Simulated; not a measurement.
# Bond lengths in PbTe₀.₁₈₈Se₀.₈₁₂

A rock-salt alloy, PbTe₀.₁₈₈Se₀.₈₁₂, in a cell of 32 atoms. Computed with PBE (a plane-wave cutoff of 350 eV and 4 × 2 × 2 k-points). The mixed sites were filled with the most evenly mixed of several hundred random fillings, and cell and atoms were relaxed.

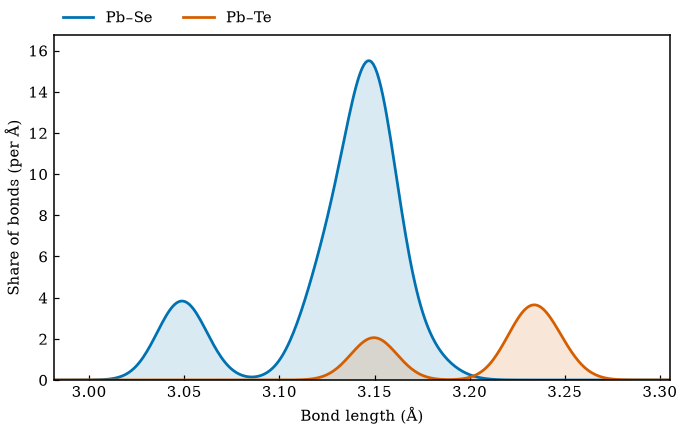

Pb–Se bonds average 3.130 Å and Pb–Te bonds 3.206 Å. That is a difference of 0.08 Å between atoms that share one kind of site, so the atoms round them have to move. The mean over all bonds is 3.144 Å. The curves are smoothed by 0.012 Å.

Cost of the run (cell relaxation, PBE, Te3Pb16Se13, 32 atoms, k-mesh 4×2×2, cutoff 350 eV): 80 s of wall time on 8 threads of Arm Neoverse V2, shared host.
